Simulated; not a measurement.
# Ag2O: intrinsic spin Hall effect

Wanted: a Wannier model of Ag2O with spin–orbit coupling and its spin Hall conductivity.

Program: an electronic-structure code. Level of theory: PBEsol, plane waves, spinors with spin–orbit coupling; Wannier interpolation. Results are calculated unless marked as measured.

The database entry behind the starting cell has ideal inner coordinates that were not refined, so it need not match the best structure at ambient conditions.

## 1. Starting point

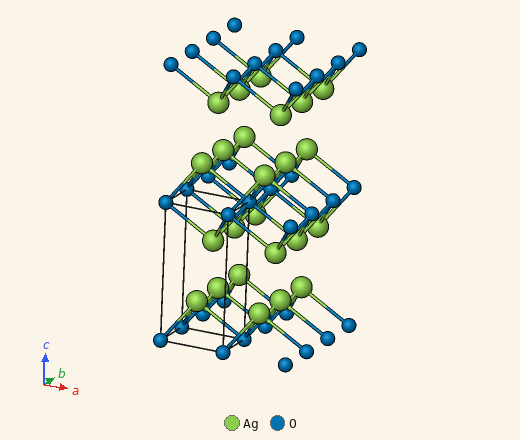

The cell as given, slightly off an axis (silver green, oxygen blue). 2×3×2 cells are drawn. Bonds to atoms that aren't drawn are left out. Some periodic images of atoms are drawn too.

The cell is taken from the Crystallography Open Database. 

## 2. The state with spin–orbit coupling

A spin Hall current needs spin–orbit coupling here, so the states are spinors from the start. The run fixes the density and the energy scale for the windows of the Wannier step. A path through the zone is solved too, as a test for the model.

input.yaml

```yaml
crystal:
  lattice:
    - [3.072, 0.0, 0.0]
    - [-1.536, 2.6604300404, 0.0]
    - [0.0, 0.0, 4.941]
  atoms:
    - { symbol: Ag, position: [0.3333333333, 0.6666666667, 0.25] }
    - { symbol: Ag, position: [0.6666666667, 0.3333333333, 0.75] }
    - { symbol: O, position: [0.0, 0.0, 0.0] }
kpoints:
  mp_grid: { grid: [8, 8, 4] }
  band_path:
    path:
      - [0.0, 0.0, 0.0]
      - [0.5, 0.0, 0.0]
      - [0.3333333333, 0.3333333333, 0.0]
      - [0.0, 0.0, 0.0]
      - [0.0, 0.0, 0.5]
      - [0.5, 0.0, 0.5]
    npoints: 15
scf:
  occupations: { method: gaussian, width: 0.01 }
  n_extra_bands: 6
  max_iter: 120
  convergence: { dr2_threshold: 1.0e-11 }
hamiltonian:
  xc: pbesol
magnetization:
  noncollinear: true
  spin_orbit: true
output:
  write_bands: true
  eigenvalues: true
checkpoint:
  write: ck
```

Started as:

```bash
> dft run input.yaml --threads 2 --pin off --max-ram 5120MiB --backend cpu --events-out ev --progress --plain --runs-dir out
```

Numbers of over 12 decimals in the logs are rounded to 6 here.

Output:

```text
scf.n_extra_bands = 6 over 44 filled bands (N_el = 44.0): the run solves 50 bands
Engine: dft, aarch64-unknown-linux-gnu
Pseudopotentials: kind: paw_fr
Pseudopotential: Ag, paw_fr, valence charge 19, recommended cutoff 420 eV (normal), Ag.paw#standard-fr
Pseudopotential: O, paw_fr, valence charge 6, recommended cutoff 420 eV (normal), O.paw#standard-fr
Functional definition: PBEsol
  exchange = pbesol_x
  correlation = pbesol_c
non-collinear run that drives no moment, with spin-orbit: no starting moment large enough to seed its density (crystal.atoms[].spin), no starting occupations that ask for one, no magnetisation constraint and no magnetic field, so the semilocal B_xc is pinned to zero
Crystal: 3 atoms, lattice volume = 40.382 Å³
Basis set: ecut = 420 eV, 785 PW (Γ)
Bands: 50, of which v1, the nominal top of the filled ones, is band 44 counted from 1 (43 counted from 0)
Symmetry: 12 space group operations + 12 with time reversal
Magnetic group: BNS 164.86 (UNI 1316), of the structure as read, at distance tolerance 3.4e-5 Å
k-points: 35 of 256
Projection manifold: j_resolved (fully-relativistic pseudo-atomic orbitals)
Non-local potential: Ag, projectors of the file, l = 0: 3, l = 1: 4, l = 2: 4, l = 3: 2
Non-local potential: O, projectors of the file, l = 0: 2, l = 1: 4, l = 2: 2
PAW form: soft (Blöchl's): semilocal exchange-correlation on the pseudo side does not see the compensation charge
PAW frozen core: Ag, regenerated for the run's functional, and the local potential with it (the file was generated under x = pbe(κ = 0.804, μ = 0.219515), c = pbe(β = 0.066725))
PAW frozen core: O, regenerated for the run's functional, and the local potential with it (the file was generated under x = pbe(κ = 0.804, μ = 0.219515), c = pbe(β = 0.066725))
PAW one-centre angular grid: Ag, 590 points (default); XC on 96 Gauss nodes
PAW one-centre angular grid: O, 110 points (default); XC on 64 Gauss nodes
Initial density: superposition of atomic densities (chi_scale 0.1, normalization cell, long waves kept (reshape's long-wave potential 0.19 eV rms))
Initial wavefunctions: pseudopotential atomic-orbital guess
Functional: x = pbesol(κ = 0.804, μ = 0.123457), c = pbesol(β = 0.046)
SCF iter   1: F=—  HF=-15607.779562 eV  |F-HF|=—  |Δ(HF+E_count)|=         —  Δρ=9.14e-2  dr2=5.97e0  dr2_m=0.00e0 (ungated)  ethr=3.10e-3  |M|=0.00e0 ∫|m|=0.00e0 μB  |m|>n=0.0e0 m-floor=0.0e0 τ_xc=0.0e0  β_m=0.30  ⟨swp⟩=8.3  Hψ=4199  notcnv=0
preconditioner: auto → Resta (q_TF=auto, 2.768 Å⁻¹)  ε∞=11.8  [insulator: Δε(μ)=0.035 eV  Ē_g=9.413 eV  σ=0.010 eV  W_gap=0.84  n_scr=22 (ndim 8)  ℏωp=30.9 eV  f_vac=0.000  D(μ)=1.75/eV (n_scr^D=22)  ε∞_Penn≈11.8]
spin=Noncollinear: Resta preconditioning applied to the charge; magnetization (m_x, m_y, m_z) channels mix plain (no charge-response kernel on spin).
SCF iter   2: F=—  HF=-15607.006563 eV  |F-HF|=—  |Δ(HF+E_count)|=   7.73e-1  Δρ=3.67e-2  dr2=1.66e0  dr2_m=0.00e0 (ungated)  ethr=3.10e-3  |M|=0.00e0 ∫|m|=0.00e0 μB  |m|>n=0.0e0 m-floor=0.0e0 τ_xc=0.0e0  β_m=0.41  ⟨swp⟩=2.0  Hψ=1319  notcnv=0  defer=64
SCF iter   3: F=—  HF=-15606.755548 eV  |F-HF|=—  |Δ(HF+E_count)|=   2.51e-1  Δρ=1.49e-2  dr2=2.82e-1  dr2_m=0.00e0 (ungated)  ethr=3.10e-3  |M|=0.00e0 ∫|m|=0.00e0 μB  |m|>n=0.0e0 m-floor=0.0e0 τ_xc=0.0e0  β_m=0.55  ⟨swp⟩=2.5  Hψ=1225  notcnv=0  defer=62
SCF iter   4: F=—  HF=-15606.693708 eV  |F-HF|=—  |Δ(HF+E_count)|=   6.18e-2  Δρ=5.42e-3  dr2=2.70e-2  dr2_m=0.00e0 (ungated)  ethr=6.41e-4  |M|=0.00e0 ∫|m|=0.00e0 μB  |m|>n=0.0e0 m-floor=0.0e0 τ_xc=0.0e0  β_m=0.64  ⟨swp⟩=2.7  Hψ=1537  notcnv=0  defer=62
SCF iter   5: F=—  HF=-15606.688431 eV  |F-HF|=—  |Δ(HF+E_count)|=   5.28e-3  Δρ=2.54e-3  dr2=1.98e-3  dr2_m=0.00e0 (ungated)  ethr=6.14e-5  |M|=0.00e0 ∫|m|=0.00e0 μB  |m|>n=0.0e0 m-floor=0.0e0 τ_xc=0.0e0  β_m=0.77  ⟨swp⟩=2.2  Hψ=1283  notcnv=0  defer=62
SCF iter   6: F=—  HF=-15606.688171 eV  |F-HF|=—  |Δ(HF+E_count)|=   2.59e-4  Δρ=8.46e-4  dr2=1.42e-4  dr2_m=0.00e0 (ungated)  ethr=4.50e-6  |M|=0.00e0 ∫|m|=0.00e0 μB  |m|>n=0.0e0 m-floor=0.0e0 τ_xc=0.0e0  β_m=0.89  ⟨swp⟩=2.1  Hψ=1304  notcnv=0  defer=62
SCF iter   7: F=—  HF=-15606.688189 eV  |F-HF|=—  |Δ(HF+E_count)|=   1.82e-5  Δρ=3.97e-4  dr2=3.24e-5  dr2_m=0.00e0 (ungated)  ethr=3.23e-7  |M|=0.00e0 ∫|m|=0.00e0 μB  |m|>n=0.0e0 m-floor=0.0e0 τ_xc=0.0e0  β_m=0.81  ⟨swp⟩=2.0  Hψ=1362  notcnv=0  defer=62
SCF iter   8: F=—  HF=-15606.688187 eV  |F-HF|=—  |Δ(HF+E_count)|=   2.05e-6  Δρ=1.43e-4  dr2=4.45e-6  dr2_m=0.00e0 (ungated)  ethr=7.37e-8  |M|=0.00e0 ∫|m|=0.00e0 μB  |m|>n=0.0e0 m-floor=0.0e0 τ_xc=0.0e0  β_m=0.90  ⟨swp⟩=1.6  Hψ=927  notcnv=0  defer=62
SCF iter   9: F=—  HF=-15606.688177 eV  |F-HF|=—  |Δ(HF+E_count)|=   1.00e-5  Δρ=1.63e-5  dr2=1.17e-7  dr2_m=0.00e0 (ungated)  ethr=1.01e-8  |M|=0.00e0 ∫|m|=0.00e0 μB  |m|>n=0.0e0 m-floor=0.0e0 τ_xc=0.0e0  β_m=0.95  ⟨swp⟩=2.0  Hψ=1338  notcnv=0  defer=62
SCF iter  10: F=—  HF=-15606.688177 eV  |F-HF|=—  |Δ(HF+E_count)|=   9.26e-9  Δρ=4.22e-6  dr2=6.06e-9  dr2_m=0.00e0 (ungated)  ethr=2.66e-10  |M|=0.00e0 ∫|m|=0.00e0 μB  |m|>n=0.0e0 m-floor=0.0e0 τ_xc=0.0e0  β_m=0.98  ⟨swp⟩=2.5  Hψ=1185  notcnv=0  defer=62
SCF iter  11: F=—  HF=-15606.688177 eV  |F-HF|=—  |Δ(HF+E_count)|=  8.95e-10  Δρ=7.57e-7  dr2=2.09e-10  dr2_m=0.00e0 (ungated)  ethr=1.38e-11  |M|=0.00e0 ∫|m|=0.00e0 μB  |m|>n=0.0e0 m-floor=0.0e0 τ_xc=0.0e0  β_m=0.99  ⟨swp⟩=2.5  Hψ=1335  notcnv=0  defer=62
SCF iter  12: F=-15606.688177 eV  HF=-15606.688177 eV  |F-HF|=3.64e-12  |Δ(HF+E_count)|=  5.46e-12  Δρ=9.66e-8  dr2=2.77e-12  dr2_m=0.00e0 (ungated)  ethr=1.00e-12  |M|=0.00e0 ∫|m|=0.00e0 μB  |m|>n=0.0e0 m-floor=0.0e0 τ_xc=0.0e0  ⟨swp⟩=6.7  Hψ=2839  notcnv=0
SCF 1 converged in 12 iterations: F = -15606.688177 eV  dr2 = 2.77e-12
  greatest PAW one-centre occupation: 1.001 electrons in one spin orbital (limit 2), on the Ag atom at site 1 (counted from 0), in its partial waves of l = 0
NSCF: frozen V_eff on 76 k-points
SCF converged after 12 iterations
Magnetization: |M| = 0.0000 μB,  M = (+0.0000, +0.0000, +0.0000) μB
Absolute magnetization: 0.0000 μB (∫|m|)
  site 0: m = (+0.0000, +0.0000, +0.0000) μB, |m| = 0.0000 μB  (R = 0.89 Å)
  site 1: m = (+0.0000, +0.0000, +0.0000) μB, |m| = 0.0000 μB  (R = 0.89 Å)
  site 2: m = (+0.0000, +0.0000, +0.0000) μB, |m| = 0.0000 μB  (R = 0.89 Å)
Free energy (F): -15606.688177 eV
Harris-Foulkes:  -15606.688177 eV  (|F-HF|=3.64e-12)
Internal energy: -15606.687986 eV  (E = F + TS)
E sigma→0 (E₀):  -15606.688082 eV
Entropy (-TS):   -0.000191 eV (-0.064 meV/atom)
Fermi energy:    15.557926 eV
--- Per-component energies (eV) ---
  E_band       = -471.231819
  E_kinetic    = 1231.457892
  E_local      = -4838.448002  (includes V_loc(G=0)·N_el)
  E_nonlocal   = 214.519019
  E_hartree    = 2170.337453
  E_xc         = -439.516543
  E_vxc        = -561.367822  (∫ρ·V_xc dr)
  E_paw        = -7825.567012  (= ΣΔE_a)
  E_vpaw       = -858.070613  (= ΣTr[D̂ρ^β])
  E_aug_tail   = 0.002828  (compensation charges beyond the density's cutoff)
  E_ewald      = -6120.158688
  E_core_change = 0.685067  (= ΣΔE_core)
  E_smearing   = -0.000191  (= −TS)
  E_closure    = 0.000000  (closes the sum)
  Σ components = -15606.688177   (vs F -15606.688177, Δ=0.00e0)
--- Band table (eV; the first three rows and the last of 35) ---
  k-point 0: bands = [... 40 lower, 13.5500, 13.5500, 15.7577, 15.7577, 15.7804, 15.7804, 20.1444, 20.1444, ... 2 higher]
  k-point 1: bands = [... 40 lower, 14.1300, 14.1300, 15.5649, 15.5649, 15.5972, 15.5972, 18.1221, 18.1221, ... 2 higher]
  k-point 2: bands = [... 40 lower, 14.9852, 14.9852, 15.3541, 15.3541, 15.4011, 15.4011, 16.6206, 16.6206, ... 2 higher]
  k-point 34: bands = [... 40 lower, 14.2543, 14.2543, 14.8975, 14.8975, 19.0137, 19.0137, 20.4224, 20.4224, ... 2 higher]
```

Elapsed: 19 s, on 2 threads of Arm Neoverse V2, shared host; peak memory 0.45 GiB.

The column dr2 measures how far the density is from self-consistency, as an energy; F and HF (Harris–Foulkes) agree once it is small.

Numbers from this step:

```
Fermi energy : 15.56 eV
```

The electronic bands at the labelled points (eV, zero at the Fermi level; # counts the bands kept):

```csv
point,#21,#22,#23,#24,#25,#26,#27,#28
Γ,-2.01,-2.01,0.20,0.20,0.22,0.22,4.59,4.59
M,-1.52,-1.52,-0.67,-0.67,2.82,2.82,3.84,3.84
K,-1.82,-1.82,-0.10,-0.10,5.47,5.47,5.51,5.51
Γ,-2.01,-2.01,0.20,0.20,0.22,0.22,4.59,4.59
A,-0.57,-0.57,-0.20,-0.20,-0.16,-0.16,1.06,1.06
L,-1.69,-1.69,0.02,0.02,2.52,2.52,5.15,5.15
```

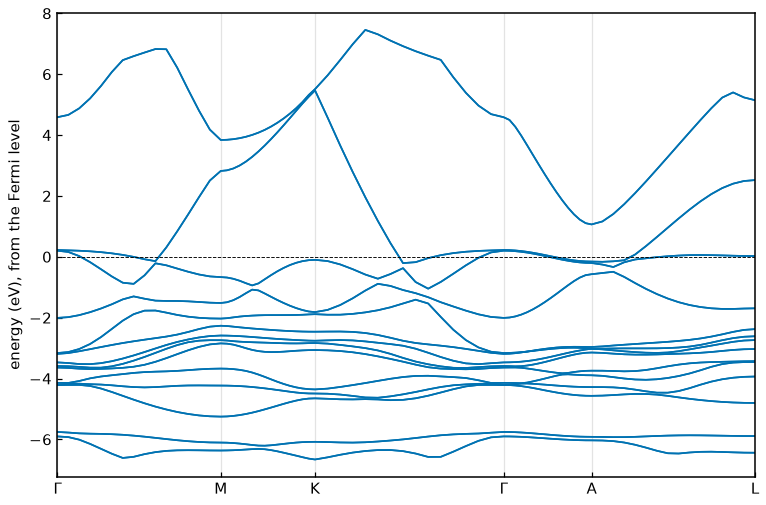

Electronic bands along the path.

The run, held to time reversal, converged; its Fermi energy lies at 15.56 eV on this program's zero.

## 3. Wannier functions

Hall sums need up to millions of k-points, far too many to solve directly. Wannier functions carry the Hamiltonian from a coarse mesh to any point. States in the frozen window are kept exactly on the mesh, and the wide outer window gives the s and p orbitals states to project on.

Trial orbitals: Ag 5s, Ag 4d, O 2s and O 2p (32 spinor functions). The windows are counted from the Fermi energy of the run before: outer to 12.4 eV above it, frozen to 0.7 eV.

input.yaml, the sections that differ from step 2:

```yaml
kpoints:
  mp_grid: { grid: [8, 8, 4] }
checkpoint:
  read: ck
output:
  wannier:
    kmesh: [5, 5, 3]
    projections:
      - { species: Ag, l: s, shell: 5 }
      - { species: Ag, l: d, shell: 4 }
      - { species: O, l: s, shell: 2 }
      - { species: O, l: p, shell: 2 }
    seedname: w
    disentanglement: { window: [-3.61, 28.01], frozen_window: [-3.61, 16.27] }
# crystal, scf, hamiltonian, magnetization: as in step 2
```

Output:

```text
[...]
Crystal: 3 atoms, lattice volume = 40.382 Å³
Basis set: ecut = 420 eV, 785 PW (Γ)
Bands: 50, of which v1, the nominal top of the filled ones, is band 44 counted from 1 (43 counted from 0)
[... 1 set-up line left out ...]
[...]
k-points: 35 of 256
Projection manifold: j_resolved (fully-relativistic pseudo-atomic orbitals)
[...]
Stability of the state it starts from, as read at its close in the noncollinear treatment: not read negative (Ritz values of 1 − χ₀K, real part plus size of imaginary part, from 0.98 to 1.0, by its mixing steps under the symmetry group of the SCF that read it)
[...]
iter 1 solved again at ethr=1.99e-6 eV; its pass at ethr=3.10e-3 eV (dr2=8.74e-4 eV) is discarded
SCF iter   1: F=—  HF=-15606.688165 eV  |F-HF|=—  |Δ(HF+E_count)|=         —  Δρ=3.28e-6  dr2=1.68e-9  dr2_m=0.00e0 (ungated)  ethr=1.99e-6  |M|=0.00e0 ∫|m|=0.00e0 μB  |m|>n=0.0e0 m-floor=0.0e0 τ_xc=0.0e0  β_m=0.30  ⟨swp⟩=2.2  Hψ=5808  notcnv=0
eigensolver tolerance schedule: the retry pair's looser diagonalisation over-reported the residual by 519780.64 of it (diagonalisation noise at an unbounded share of the residual, at the tolerance the schedule requests for it); recorded, not acted on — ethr = c·dr2/N_el stays at c = 1.0e-1
[...]
SCF iter   2: F=—  HF=-15606.688177 eV  |F-HF|=—  |Δ(HF+E_count)|=   1.22e-5  Δρ=1.41e-6  dr2=4.91e-10  dr2_m=0.00e0 (ungated)  ethr=3.82e-12  |M|=0.00e0 ∫|m|=0.00e0 μB  |m|>n=0.0e0 m-floor=0.0e0 τ_xc=0.0e0  β_m=0.25  ⟨swp⟩=3.5  Hψ=2449  notcnv=0
[...]
SCF iter   6: F=-15606.688177 eV  HF=-15606.688177 eV  |F-HF|=0.00e0  |Δ(HF+E_count)|=  1.82e-12  Δρ=1.66e-7  dr2=4.66e-12  dr2_m=0.00e0 (ungated)  ethr=1.00e-12  |M|=0.00e0 ∫|m|=0.00e0 μB  |m|>n=0.0e0 m-floor=0.0e0 τ_xc=0.0e0  ⟨swp⟩=2.0  Hψ=1784  notcnv=0
SCF 1 converged in 6 iterations: F = -15606.688177 eV  dr2 = 4.66e-12
[...]
NSCF: frozen V_eff on 15 k-points
the Wannier pass solved 15 of the 75 points of its mesh, and has the states at the others by symmetry: states obtained by the crystal's operations at points that were solved too leave a residual of 4.95e-13 eV (read by the count's bands and the next), within 8.33e-6 eV
[...]
SCF converged after 6 iterations
Magnetization: |M| = 0.0000 μB,  M = (+0.0000, +0.0000, +0.0000) μB
Absolute magnetization: 0.0000 μB (∫|m|)
  site 0: m = (+0.0000, +0.0000, +0.0000) μB, |m| = 0.0000 μB  (R = 0.89 Å)
  site 1: m = (+0.0000, +0.0000, +0.0000) μB, |m| = 0.0000 μB  (R = 0.89 Å)
  site 2: m = (+0.0000, +0.0000, +0.0000) μB, |m| = 0.0000 μB  (R = 0.89 Å)
Free energy (F): -15606.688177 eV
[...]
Internal energy: -15606.687986 eV  (E = F + TS)
E sigma→0 (E₀):  -15606.688082 eV
Entropy (-TS):   -0.000191 eV (-0.064 meV/atom)
Fermi energy:    15.557927 eV
[...]
--- Band table (eV; the first three rows and the last of 35) ---
  k-point 0: bands = [... 40 lower, 13.5500, 13.5500, 15.7577, 15.7577, 15.7804, 15.7804, 20.1444, 20.1444, ... 2 higher]
  k-point 1: bands = [... 40 lower, 14.1300, 14.1300, 15.5649, 15.5649, 15.5972, 15.5972, 18.1221, 18.1221, ... 2 higher]
  k-point 2: bands = [... 40 lower, 14.9852, 14.9852, 15.3541, 15.3541, 15.4011, 15.4011, 16.6206, 16.6206, ... 2 higher]
  k-point 34: bands = [... 40 lower, 14.2543, 14.2543, 14.8975, 14.8975, 19.0137, 19.0137, 20.4224, 20.4224, ... 2 higher]
```

Run time: 19 s. Hardware: 2 threads; peak memory 0.52 GiB.

The run wrote the overlaps, projections and energies for the next step.

## 4. Summary of results

| Property | Result |
| --- | --- |
| Hall conductivities | none obtained |

**Reading.** No Hall value is taken from this chain: it ended before the sums over the zone.

[Logs and program files are shortened in this print: banners, set-up blocks, solver, clock and traceback lines can be left out without a mark of their own.]

[Logs are printed without paths, hosts, clocks, repeated set-up lines and the standing remarks that a program may print on its own settings, such as how far it seeks lower states.]

[Hosts, paths, dates, database ids (printed as entryN), source tags and the programs' standing remarks are cut or masked in the printed files.]

[Where a cell is said to come from a database of computed structures, the database is the Materials Project.]

[Lattice constants of own cells that a recipe calls measured were typed without a cited source.]
